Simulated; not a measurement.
# ZnO (P6_3mc): In_Zn, q = −1

Aim: the structure, spin and electronic states of In_Zn in ZnO (P6_3mc) with charge −1. The model is a cell of 72 host atoms with 1 Zn taken out and 1 In put in.

Calculated with an electronic-structure code; plane-wave PAW DFT, r2SCAN; relaxation and single points of a defect supercell at fixed charge in a uniform background.

## 1. Set-up

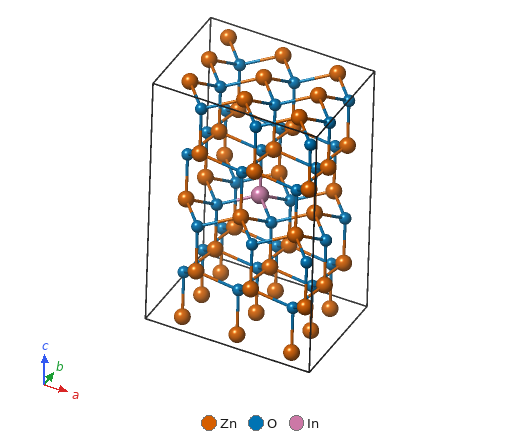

The cell as given, slightly off an axis (zinc orange, oxygen blue, indium pink). Some periodic images of atoms are drawn too.

The cell holds 72 atoms: 35 Zn, 36 O and 1 In. Cell: a = 9.705 Å, b = 9.705 Å, c = 10.424 Å, α = 90.0°, β = 90.0°, γ = 120.0°. It derives from ZnO (space group P6_3mc). Nearest the centre at fractional (0.444, 0.556, 0.500): In38 at 0.00 Å, O11 at 1.97 Å, O43 at 1.97 Å, O35 at 1.97 Å, O40 at 1.98 Å, Zn9 at 3.21 Å, Zn41 at 3.21 Å, Zn13 at 3.21 Å. The cell carries charge −1.

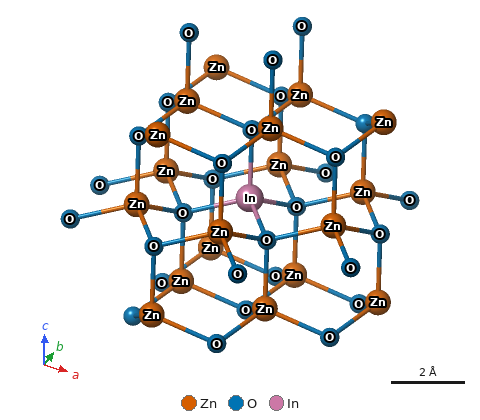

The atoms within 5 Å of the centre.

The host's dielectric constants go in as inputs: (5.30, 5.30, 5.34) for the electrons alone, (10.07, 10.07, 10.93) with the ions, from a response run on this crystal (DFPT, PBEsol) at that run's own cell.

The cell's shortest repeat is 9.7 Å.

## 2. Relaxing the atoms, r2SCAN

Each atom starts 0.05 Å or so off its site in a random direction: a symmetric start keeps its symmetry, and would miss off-centre moves and Jahn–Teller distortions. Forces are taken at one point at (¼, ¼, ¼). The cell holds 1 electron more than the neutral one, with a uniform background that keeps it neutral on the whole.

Input file qm1.relax/input.yaml:

```yaml
crystal:
  lattice:
    - [9.70468648, 0.0, 0.0]
    - [-4.85234324, 8.40450503, 0.0]
    - [0.0, 0.0, 10.424417]
  atoms:
    - { symbol: Zn, position: [0.22222222, 0.11111111, 0.25020876] }
    - { symbol: Zn, position: [0.11111111, 0.22222222, 0.00020876] }
    - { symbol: O, position: [0.22222222, 0.11111111, 0.43994624] }
    - { symbol: O, position: [0.11111111, 0.22222222, 0.18994624] }
    - { symbol: Zn, position: [0.22222222, 0.11111111, 0.75020876] }
    - { symbol: Zn, position: [0.11111111, 0.22222222, 0.50020876] }
    - { symbol: O, position: [0.22222222, 0.11111111, 0.93994624] }
    - { symbol: O, position: [0.11111111, 0.22222222, 0.68994624] }
    - { symbol: Zn, position: [0.22222222, 0.44444444, 0.25020876] }
    - { symbol: Zn, position: [0.11111111, 0.55555556, 0.00020876] }
    - { symbol: O, position: [0.22222222, 0.44444444, 0.43994624] }
    - { symbol: O, position: [0.11111111, 0.55555556, 0.18994624] }
    - { symbol: Zn, position: [0.22222222, 0.44444444, 0.75020876] }
    - { symbol: Zn, position: [0.11111111, 0.55555556, 0.50020876] }
    - { symbol: O, position: [0.22222222, 0.44444444, 0.93994624] }
    - { symbol: O, position: [0.11111111, 0.55555556, 0.68994624] }
    - { symbol: Zn, position: [0.22222222, 0.77777778, 0.25020876] }
    - { symbol: Zn, position: [0.11111111, 0.88888889, 0.00020876] }
    - { symbol: O, position: [0.22222222, 0.77777778, 0.43994624] }
    - { symbol: O, position: [0.11111111, 0.88888889, 0.18994624] }
    - { symbol: Zn, position: [0.22222222, 0.77777778, 0.75020876] }
    - { symbol: Zn, position: [0.11111111, 0.88888889, 0.50020876] }
    - { symbol: O, position: [0.22222222, 0.77777778, 0.93994624] }
    - { symbol: O, position: [0.11111111, 0.88888889, 0.68994624] }
    - { symbol: Zn, position: [0.55555556, 0.11111111, 0.25020876] }
    - { symbol: Zn, position: [0.44444444, 0.22222222, 0.00020876] }
    - { symbol: O, position: [0.55555556, 0.11111111, 0.43994624] }
    - { symbol: O, position: [0.44444444, 0.22222222, 0.18994624] }
    - { symbol: Zn, position: [0.55555556, 0.11111111, 0.75020876] }
    - { symbol: Zn, position: [0.44444444, 0.22222222, 0.50020876] }
    - { symbol: O, position: [0.55555556, 0.11111111, 0.93994624] }
    - { symbol: O, position: [0.44444444, 0.22222222, 0.68994624] }
    - { symbol: Zn, position: [0.55555556, 0.44444444, 0.25020876] }
    - { symbol: Zn, position: [0.44444444, 0.55555556, 0.00020876] }
    - { symbol: O, position: [0.55555556, 0.44444444, 0.43994624] }
    - { symbol: O, position: [0.44444444, 0.55555556, 0.18994624] }
    - { symbol: Zn, position: [0.55555556, 0.44444444, 0.75020876] }
    - { symbol: In, position: [0.44444444, 0.55555556, 0.50020876] }
    - { symbol: O, position: [0.55555556, 0.44444444, 0.93994624] }
    - { symbol: O, position: [0.44444444, 0.55555556, 0.68994624] }
    - { symbol: Zn, position: [0.55555556, 0.77777778, 0.25020876] }
    - { symbol: Zn, position: [0.44444444, 0.88888889, 0.00020876] }
    - { symbol: O, position: [0.55555556, 0.77777778, 0.43994624] }
    - { symbol: O, position: [0.44444444, 0.88888889, 0.18994624] }
    - { symbol: Zn, position: [0.55555556, 0.77777778, 0.75020876] }
    - { symbol: Zn, position: [0.44444444, 0.88888889, 0.50020876] }
    - { symbol: O, position: [0.55555556, 0.77777778, 0.93994624] }
    - { symbol: O, position: [0.44444444, 0.88888889, 0.68994624] }
    - { symbol: Zn, position: [0.88888889, 0.11111111, 0.25020876] }
    - { symbol: Zn, position: [0.77777778, 0.22222222, 0.00020876] }
    - { symbol: O, position: [0.88888889, 0.11111111, 0.43994624] }
    - { symbol: O, position: [0.77777778, 0.22222222, 0.18994624] }
    - { symbol: Zn, position: [0.88888889, 0.11111111, 0.75020876] }
    - { symbol: Zn, position: [0.77777778, 0.22222222, 0.50020876] }
    - { symbol: O, position: [0.88888889, 0.11111111, 0.93994624] }
    - { symbol: O, position: [0.77777778, 0.22222222, 0.68994624] }
    - { symbol: Zn, position: [0.88888889, 0.44444444, 0.25020876] }
    - { symbol: Zn, position: [0.77777778, 0.55555556, 0.00020876] }
    - { symbol: O, position: [0.88888889, 0.44444444, 0.43994624] }
    - { symbol: O, position: [0.77777778, 0.55555556, 0.18994624] }
    - { symbol: Zn, position: [0.88888889, 0.44444444, 0.75020876] }
    - { symbol: Zn, position: [0.77777778, 0.55555556, 0.50020876] }
    - { symbol: O, position: [0.88888889, 0.44444444, 0.93994624] }
    - { symbol: O, position: [0.77777778, 0.55555556, 0.68994624] }
    - { symbol: Zn, position: [0.88888889, 0.77777778, 0.25020876] }
    - { symbol: Zn, position: [0.77777778, 0.88888889, 0.00020876] }
    - { symbol: O, position: [0.88888889, 0.77777778, 0.43994624] }
    - { symbol: O, position: [0.77777778, 0.88888889, 0.18994624] }
    - { symbol: Zn, position: [0.88888889, 0.77777778, 0.75020876] }
    - { symbol: Zn, position: [0.77777778, 0.88888889, 0.50020876] }
    - { symbol: O, position: [0.88888889, 0.77777778, 0.93994624] }
    - { symbol: O, position: [0.77777778, 0.88888889, 0.68994624] }
  host:
    repeats: [3, 3, 2]
    atoms:
      - { symbol: Zn, position: [0.66666667, 0.33333333, 0.50041752] }
      - { symbol: Zn, position: [0.33333333, 0.66666667, 0.00041752] }
      - { symbol: O, position: [0.66666667, 0.33333333, 0.87989248] }
      - { symbol: O, position: [0.33333333, 0.66666667, 0.37989248] }
total_charge: -1
basis:
  ecutwfc: 500
  xc_grid: 2
hamiltonian:
  xc: r2scan
  pseudopotentials: { kind: paw, paw: { folder: soft_1 } }
kpoints:
  mp_grid: { grid: [1, 1, 1], shift: [0.25, 0.25, 0.25] }
scf:
  occupations: { method: fixed }
  max_iter: 80
output:
  forces: true
  charged_corrections:
    epsilon: [5.3, 5.3, 5.34]
    static_epsilon: [10.07, 10.07, 10.93]
    defect_position: [0.444444, 0.555556, 0.500209]
relax:
  f_tol: 0.02
  max_steps: 80
  random_displacement: { amplitude: 0.05, seed: 2924 }
checkpoint:
  write: "../qm1.relax.run"
  compress: false
  write_wavefunctions: true
  write_every: 100000
```

On the command line:

```
$ dft run input.yaml --threads 4 --pin off --max-ram 15073MiB --backend cpu --events-out ev --progress --plain --runs-dir out
```

Numbers of over 12 decimals in the logs are rounded to 6 here.

The program printed:

```text
[... repeated set-up lines and file paths are left out, and long positions are rounded to six places ...]
Engine: dft, aarch64-unknown-linux-gnu
Pseudopotentials: kind: paw
Pseudopotential: Zn, paw, valence charge 12, recommended cutoff 500 eV (meta_gga), soft_1/Zn.paw
Pseudopotential: O, paw, valence charge 6, recommended cutoff 500 eV (meta_gga), soft_1/O.paw
Pseudopotential: In, paw, valence charge 13, recommended cutoff 500 eV (meta_gga), soft_1/In.paw
Functional definition: r2SCAN
  parameter k0 = 0.174
  parameter k1 = 0.065
  parameter a1 = 4.9479
  exchange = r2scan_x(k0 = k0, k1 = k1, a1 = a1)
  correlation = r2scan_c
Crystal: 72 atoms, lattice volume = 850.248 Å³
Basis set: ecut = 500 eV, 21561 PW (Γ), exchange–correlation on 144×144×160 points (8 copies of the dense FFT grid, shifted against one another)
Bands: 397, of which v1, the nominal top of the filled ones, is band 325 counted from 1 (324 counted from 0)
Symmetry: 1 space group operations
k-points: 1
Non-local potential: Zn, projectors of the file, l = 0: 2, l = 1: 2, l = 2: 3, l = 3: 1
Non-local potential: O, projectors of the file, l = 0: 2, l = 1: 2, l = 2: 1
Non-local potential: In, projectors of the file, l = 0: 2, l = 1: 2, l = 2: 2, l = 3: 1
PAW form: soft (Blöchl's): semilocal exchange-correlation on the pseudo side does not see the compensation charge
PAW frozen core: Zn, regenerated for the run's functional (the file was generated under x = pbe(κ = 0.804, μ = 0.219515), c = pbe(β = 0.066725))
PAW frozen core: O, regenerated for the run's functional (the file was generated under x = pbe(κ = 0.804, μ = 0.219515), c = pbe(β = 0.066725))
PAW frozen core: In, regenerated for the run's functional (the file was generated under x = pbe(κ = 0.804, μ = 0.219515), c = pbe(β = 0.066725))
PAW one-centre angular grid: Zn, 590 points (default); XC on 160 Gauss nodes
PAW one-centre angular grid: O, 302 points (default); XC on 160 Gauss nodes
PAW one-centre angular grid: In, 590 points (default); XC on 160 Gauss nodes
Initial density: superposition of atomic densities (chi_scale 0.1, normalization cell, long waves kept (reshape's long-wave potential 0.06 eV rms))
Initial wavefunctions: pseudopotential atomic-orbital guess
Functional: x = r2scan, c = r2scan; τ floored in thin density (d = 2e-4 eV/Å³)
SCF iter   1: F=—  HF=-142505.672038 eV  |F-HF|=—  |Δ(HF+E_count)|=         —  Δρ=1.15e-1  dr2=5.88e1  dr2_τ=1.64e0  ethr=3.10e-3  ⟨swp⟩=4.0  Hψ=1452  notcnv=0  defer=70
preconditioner: auto → Resta (q_TF=auto, 2.609 Å⁻¹)  ε∞=5.7  [insulator: Δε(μ)=0.817 eV  Ē_g=14.907 eV  n_scr=242 (ndim 8)  ℏωp=32.5 eV  f_vac=0.000  ε∞_Penn≈5.7]
SCF iter   2: F=—  HF=-142492.146411 eV  |F-HF|=—  |Δ(HF+E_count)|=    1.35e1  Δρ=2.87e-2  dr2=5.74e0  dr2_τ=2.82e-1  ethr=3.10e-3  ⟨swp⟩=3.0  Hψ=725  notcnv=0  defer=70
SCF iter   3: F=—  HF=-142491.611001 eV  |F-HF|=—  |Δ(HF+E_count)|=   5.35e-1  Δρ=2.05e-2  dr2=2.74e0  dr2_τ=6.67e-2  ethr=8.82e-4  ⟨swp⟩=2.0  Hψ=719  notcnv=0  defer=70
SCF iter   4: F=—  HF=-142491.621836 eV  |F-HF|=—  |Δ(HF+E_count)|=   1.08e-2  Δρ=7.51e-3  dr2=2.21e-1  dr2_τ=9.83e-3  ethr=4.22e-4  ⟨swp⟩=2.0  Hψ=616  notcnv=0  defer=70
SCF iter   5: F=—  HF=-142491.785416 eV  |F-HF|=—  |Δ(HF+E_count)|=   1.64e-1  Δρ=3.19e-3  dr2=8.17e-2  dr2_τ=4.97e-3  ethr=3.40e-5  ⟨swp⟩=2.0  Hψ=723  notcnv=0  defer=70
SCF iter   6: F=—  HF=-142491.762879 eV  |F-HF|=—  |Δ(HF+E_count)|=   2.25e-2  Δρ=1.19e-3  dr2=6.47e-3  dr2_τ=7.73e-5  ethr=1.26e-5  ⟨swp⟩=2.0  Hψ=654  notcnv=0  defer=70
SCF iter   7: F=—  HF=-142491.766528 eV  |F-HF|=—  |Δ(HF+E_count)|=   3.65e-3  Δρ=3.25e-4  dr2=6.37e-4  dr2_τ=3.62e-5  ethr=9.95e-7  ⟨swp⟩=2.0  Hψ=657  notcnv=0  defer=70
SCF iter   8: F=—  HF=-142491.766664 eV  |F-HF|=—  |Δ(HF+E_count)|=   1.37e-4  Δρ=2.46e-4  dr2=2.67e-4  dr2_τ=6.40e-6  ethr=9.79e-8  ⟨swp⟩=2.0  Hψ=655  notcnv=0  defer=70
SCF iter   9: F=—  HF=-142491.766506 eV  |F-HF|=—  |Δ(HF+E_count)|=   1.58e-4  Δρ=4.34e-5  dr2=1.28e-5  dr2_τ=4.66e-7  ethr=4.11e-8  ⟨swp⟩=2.0  Hψ=614  notcnv=0  defer=70
SCF iter  10: F=-142491.766508 eV  HF=-142491.766510 eV  |F-HF|=2.20e-6  |Δ(HF+E_count)|=   4.07e-6  Δρ=2.18e-5  dr2=3.01e-6  dr2_τ=3.42e-7  ethr=1.54e-9  ⟨swp⟩=4.0  Hψ=1159  notcnv=0
SCF 1 converged in 10 iterations: F = -142491.766508 eV  dr2 = 3.01e-6
  greatest PAW one-centre occupation: 0.987 electrons in one spin orbital (limit 2), on the Zn atom at site 17 (counted from 0), in its partial waves of l = 2
relax step   1: F+E_penalty+E_count = -142491.76650825 eV  Δ(F+E_penalty+E_count) = +0.000e0 eV  max|allowed force component| = 1.838e0 eV/Å  Δτ_max = 0.0000 Å  (10 SCF iters, dr2 threshold 1.00e-5 eV, accepted)
[... the SCF cycles and remarks between the steps are left out from here to the last step ...]
relax step   2: F+E_penalty+E_count = -142492.86930758 eV  Δ(F+E_penalty+E_count) = -1.103e0 eV  max|allowed force component| = 8.817e-1 eV/Å  Δτ_max = 0.0813 Å  (7 SCF iters, dr2 threshold 1.00e-4 eV, accepted)
relax step   3: F+E_penalty+E_count = -142493.45251681 eV  Δ(F+E_penalty+E_count) = -5.832e-1 eV  max|allowed force component| = 8.075e-2 eV/Å  Δτ_max = 0.0710 Å  (7 SCF iters, dr2 threshold 4.86e-5 eV, accepted)
relax step   4: F+E_penalty+E_count = -142493.45473682 eV  Δ(F+E_penalty+E_count) = -2.220e-3 eV  max|allowed force component| = 2.268e-2 eV/Å  Δτ_max = 0.0077 Å  (6 SCF iters, dr2 threshold 4.08e-7 eV, accepted)
SCF iter   1: F=—  HF=-142493.451670 eV  |F-HF|=—  |Δ(HF+E_count)|=         —  Δρ=8.44e-4  dr2=3.67e-3  dr2_τ=1.92e-2  ethr=5.47e-6  ⟨swp⟩=5.0  Hψ=904  notcnv=0  defer=70
SCF iter   2: F=—  HF=-142493.454497 eV  |F-HF|=—  |Δ(HF+E_count)|=   2.83e-3  Δρ=4.33e-4  dr2=7.12e-4  dr2_τ=2.41e-5  ethr=5.64e-7  ⟨swp⟩=2.0  Hψ=761  notcnv=0  defer=70
SCF iter   3: F=—  HF=-142493.454488 eV  |F-HF|=—  |Δ(HF+E_count)|=   8.77e-6  Δρ=9.89e-5  dr2=5.23e-5  dr2_τ=5.55e-6  ethr=1.10e-7  ⟨swp⟩=2.0  Hψ=619  notcnv=0  defer=69
SCF iter   4: F=—  HF=-142493.455212 eV  |F-HF|=—  |Δ(HF+E_count)|=   7.24e-4  Δρ=3.57e-5  dr2=7.60e-6  dr2_τ=9.78e-7  ethr=8.04e-9  ⟨swp⟩=2.0  Hψ=655  notcnv=0  defer=67
SCF iter   5: F=—  HF=-142493.455211 eV  |F-HF|=—  |Δ(HF+E_count)|=   2.44e-7  Δρ=1.21e-5  dr2=1.24e-6  dr2_τ=3.61e-8  ethr=1.17e-9  ⟨swp⟩=2.0  Hψ=655  notcnv=0  defer=67
SCF iter   6: F=—  HF=-142493.455212 eV  |F-HF|=—  |Δ(HF+E_count)|=   3.44e-7  Δρ=7.76e-6  dr2=3.45e-7  dr2_τ=1.71e-8  ethr=1.91e-10  ⟨swp⟩=2.0  Hψ=654  notcnv=0  defer=67
SCF iter   7: F=-142493.455212 eV  HF=-142493.455212 eV  |F-HF|=3.17e-9  |Δ(HF+E_count)|=   1.27e-7  Δρ=1.62e-6  dr2=1.56e-8  dr2_τ=1.05e-9  ethr=1.54e-11  ⟨swp⟩=4.0  Hψ=1335  notcnv=0
SCF 5 converged in 7 iterations: F = -142493.455212 eV  dr2 = 1.56e-8
relax step   5: F+E_penalty+E_count = -142493.45521156 eV  Δ(F+E_penalty+E_count) = -4.747e-4 eV  max|allowed force component| = 1.172e-2 eV/Å  Δτ_max = 0.0078 Å  (7 SCF iters, accepted)
NSCF: frozen V_eff on 1 k-points
the band table was solved once a step of the walk had ended and its energy, with any forces and stress, was formed, with the checks that follow a solve (1551 applications of the Hamiltonian). They found nothing against the state; [...]
iter 1 solved again at ethr=2.38e-12 eV; its pass at ethr=3.10e-3 eV (dr2=1.55e-8 eV) is discarded
SCF iter   1: F=—  HF=-142493.455212 eV  |F-HF|=—  |Δ(HF+E_count)|=         —  Δρ=1.62e-6  dr2=1.56e-8  dr2_τ=1.06e-9  ethr=2.38e-12  ⟨swp⟩=2.0  Hψ=1377  notcnv=0
SCF iter   2: F=-142493.455212 eV  HF=-142493.455212 eV  |F-HF|=1.16e-9  |Δ(HF+E_count)|=   4.66e-9  Δρ=9.07e-7  dr2=6.40e-9  dr2_τ=1.91e-10  ethr=2.38e-12  ⟨swp⟩=3.0  Hψ=1015  notcnv=0
SCF 6 converged in 2 iterations: F = -142493.455212 eV  dr2 = 6.40e-9
NSCF: frozen V_eff on 1 k-points
the band table was solved once a step of the walk had ended and its energy, with any forces and stress, was formed, with the checks that follow a solve (1116 applications of the Hamiltonian). They found nothing against the state; [...]
SCF converged after 2 iterations
Free energy (F): -142493.455212 eV
Harris-Foulkes:  -142493.455212 eV  (|F-HF|=1.16e-9)
Internal energy: -142493.455212 eV  (E = F + TS)
E sigma→0 (E₀):  -142493.455212 eV
Fermi energy:    9.486002 eV
--- Per-component energies (eV) ---
  E_band       = 886.560033
  E_kinetic    = 11441.739889
  E_local      = -78973.243005  (includes V_loc(G=0)·N_el)
  E_nonlocal   = 31314.660245
  E_hartree    = 29821.784846
  E_xc         = -5121.000656
  E_vxc        = -5549.576736  (∫ρ·V_xc dr)
  E_paw        = -77326.975750  (= ΣΔE_a)
  E_vpaw       = -17318.493105  (= ΣTr[D̂ρ^β])
  E_aug_tail   = 0.011345  (compensation charges beyond the density's cutoff)
  E_vtau       = 327.892502  (kinetic-family band-sum trace: ∫τ·v_τ [+ j·A + Jᵃ·Aᵃ] dr)
  E_ewald      = -53643.856204
  E_core_change = -6.575921  (= ΣΔE_core)
  E_smearing   = -0.000000  (= −TS)
  E_closure    = 0.000000  (closes the sum)
  E_deformation_potential = -14.341671  (in the stress; not in F)
  Σ components = -142493.455212   (vs F -142493.455212, Δ=0.00e0)
--- Forces (eV/Å), atoms counted from 1 ---
  atom   1  Zn    -0.00225307     0.00001298    -0.00591100
  atom   2  Zn    -0.00228735     0.00053453     0.00237840
  [... 6 atoms left out ...]
  atom   9  Zn    -0.00470477    -0.00355240     0.00256309
  [... 1 atom left out ...]
  atom  11  O     -0.00267650     0.00102513     0.00104845
  [... 1 atom left out ...]
  atom  13  Zn    -0.00235606    -0.00174480     0.00544262
  [... 19 atoms left out ...]
  atom  33  Zn     0.00284139     0.00405557    -0.00548812
  [... 1 atom left out ...]
  atom  35  O      0.00608192    -0.01170783    -0.00060145
  [... 2 atoms left out ...]
  atom  38  In    -0.01119787    -0.00034720    -0.00715500
  [... 1 atom left out ...]
  atom  40  O     -0.00316634    -0.00218685     0.01037631
  atom  41  Zn     0.00584737     0.00023419     0.00050650
  [... 1 atom left out ...]
  atom  43  O     -0.00607694     0.00665509    -0.00158750
  [... 1 atom left out ...]
  atom  45  Zn    -0.00049022     0.00632403     0.00412473
  [... 27 atoms left out ...]
  max |Σ_I F_I| component: 4.03e-3 eV/Å
--- Charged-cell corrections in eV (Makov–Payne, q = -1.000 e, ε = [10.070, 10.070, 10.930]) ---
  F (periodic)     = -142493.455212  (uncorrected; the corrections below are reported, never added to it)
  E_corr1          = +0.209311  (monopole, q²α_M/2ε̄L, of the cell on which ε is isotropic)
  F Makov-Payne    = -142493.245900  (F + E_corr1; no measured alignment; for a localised charge, not one spread in a band: unchecked)
  no potential alignment in this run, which stands beside a crystal: run the host's input off dft write-host-input, and read the two finished runs by dft place-levels (neither reads a slab, a wire or a sheet, whose cell leaves a vacuum)
--- Band table (eV) ---
  k-point 0: bands = ["-12.0237", "-11.9241", "-11.8797", "-11.8694", [... 389 left out ...] "17.8720", "17.9306", "17.9439", "17.9861"]
--- Relaxed structure (5 steps of the walk, 5 accepted, 0 SCFs on fresh bases) ---
  F+E_penalty+E_count = -142493.45521156 eV   max|allowed force component| = 1.172e-2 eV/Å
  atoms:
    - { symbol: Zn, position: [0.221608, 0.110787, 0.251062] }
    - { symbol: Zn, position: [0.109673, 0.219926, 0.000566] }
    [... 6 atoms left out ...]
    - { symbol: Zn, position: [0.218545, 0.442924, 0.243640] }
    [... 1 atom left out ...]
    - { symbol: O, position: [0.208672, 0.437082, 0.434778] }
    [... 1 atom left out ...]
    - { symbol: Zn, position: [0.216498, 0.442142, 0.756016] }
    [... 19 atoms left out ...]
    - { symbol: Zn, position: [0.556837, 0.442604, 0.243814] }
    [... 1 atom left out ...]
    - { symbol: O, position: [0.561982, 0.437903, 0.434858] }
    [... 2 atoms left out ...]
    - { symbol: In, position: [0.444045, 0.555452, 0.500806] }
    [... 1 atom left out ...]
    - { symbol: O, position: [0.443281, 0.555762, 0.703384] }
    - { symbol: Zn, position: [0.556532, 0.781074, 0.243699] }
    [... 1 atom left out ...]
    - { symbol: O, position: [0.562268, 0.790854, 0.434722] }
    [... 1 atom left out ...]
    - { symbol: Zn, position: [0.556861, 0.782713, 0.755934] }
    [... 27 atoms left out ...]
```

Wall time 2.6 min (4 threads of Arm Neoverse V2, shared host); peak memory 2.9 GiB; 9.8 min of CPU time.

(Part 1 of 2 ends here.)

[Logs are printed without paths, hosts, clocks, repeated set-up lines and the standing remarks that a program may print on its own settings, such as how far it seeks lower states.]

[Hosts, paths, dates, database ids (printed as entryN), source tags and the programs' standing remarks are cut or masked in the printed files.]

[A defect's name tells the site on which it was built; relaxed atoms can leave that site.]

[For some hosts the program warned that the k-mesh of the response run may be too coarse for force constants and the static dielectric constant; such warnings are not shown here.]
